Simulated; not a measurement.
**Run report: CH$_{5}$FN$_{2}$OW, single-point calculation**

CH$_{5}$FN$_{2}$OW, computed with RKS r2SCAN50/x2c-TZVPPall.

Some settings of this run were made unusual or wrong on purpose. The geometry was changed on purpose from one at this level: PBE0-D4/def2-TZVP.

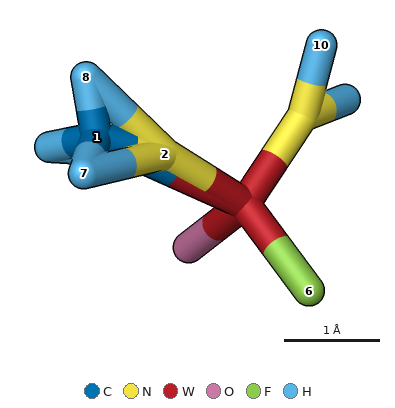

Fig. 1: The structure (stick view, seen at a tilt; atoms are numbered from 1 in the order of the input). Sticks mark near contacts. Bond lengths as drawn: C–H 0.65 to 0.77 Å, C–N 0.81 Å, C–W 1.96 Å, F–W 1.26 Å, H–N 0.75 to 1.31 Å, N–W 1.17 to 1.18 Å and O–W 1.29 Å.

What the run reported

- outcome: converged
- total energy: −448060.2100 eV
- SCF solution under orbital rotations: stable
- hardware: 4 threads of Arm Neoverse V1, 23 GiB of memory available, shared host
- wall time: 20 s (CPU time 74 s)
- peak memory: 1.4 GiB

What went wrong

A setting was made wrong on purpose: squeeze. The program still converged; that alone doesn't make its numbers results for the intended system.

The input
```yaml
crystal:
  periodic: [false, false, false]
  atoms:
    - {symbol: C, position_ang: [0.479668, -0.785770, -0.845415]}
    - {symbol: N, position_ang: [0.325646, -0.225319, -0.284842]}
    - {symbol: W, position_ang: [-0.052462, 0.781543, 0.208761]}
    - {symbol: N, position_ang: [-0.572286, 0.386603, 1.184176]}
    - {symbol: O, position_ang: [-1.027185, 1.204532, -0.518472]}
    - {symbol: F, position_ang: [0.791993, 1.702603, 0.372072]}
    - {symbol: H, position_ang: [1.184104, -0.713832, -1.147349]}
    - {symbol: H, position_ang: [0.391166, -1.397157, -0.643375]}
    - {symbol: H, position_ang: [-0.056887, -0.773933, -1.320162]}
    - {symbol: H, position_ang: [-0.560513, -0.207371, 1.709651]}
    - {symbol: H, position_ang: [-1.104074, 0.603815, 1.663062]}
basis:
  gaussian: {orbitals: x2c-TZVPPall}
hamiltonian: {xc: {name: r2SCAN50}}
```

Command:
```bash
dft run in.yaml --threads 4 --pin off --events-out ev --progress --plain --max-ram 11315MiB
```

Log
```
Functional definition: r2SCAN50
  name "r2SCAN50"
  cite "Bursch, Neugebauer, Ehlert & Grimme, J. Chem. Phys. 156, 134105 (2022) doi:10.1063/5.0086040"
  cite "Furness, Kaplan, Ning, Perdew & Sun, J. Phys. Chem. Lett. 11, 8208 (2020) doi:10.1021/acs.jpclett.0c02405"
  cite "Furness, Kaplan, Ning, Perdew & Sun, J. Phys. Chem. Lett. 11, 9248 (2020) doi:10.1021/acs.jpclett.0c03077"
  parent r2scan
  parameter a = 0.5
  parameter k0 = 0.174
  parameter k1 = 0.065
  parameter a1 = 4.9479
  exchange = (1 - a)*r2scan_x(k0 = k0, k1 = k1, a1 = a1) + a*exact_x
  correlation = r2scan_c
2258 factors; their error is unknown
mean field evaluation 1: about -448019.6972 eV, gradient 1.7e2 eV
mean field evaluation 2: about -447859.7202 eV, gradient 2.9e2 eV
mean field evaluation 4: about -448058.0406 eV, gradient 3.1e1 eV
mean field evaluation 8: about -448058.9862 eV, gradient 3.5e-1 eV
mean field evaluation 16: about -448060.2099 eV, gradient 4.6e-3 eV
mean field -448060.20994043 eV, -16465.9090091925 hartree, gradient 7.2e-5 eV, S^2 0.000000; 0 other end points of the search recorded, 0 dependent functions left out
reference -448060.20995374 eV, -16465.9090096815 hartree; 58, 58 occupied and 264, 264 virtual orbitals, 2258 factors
Total energy: -448060.20995374 eV, -16465.9090096815 hartree
Relativity: scalar
```
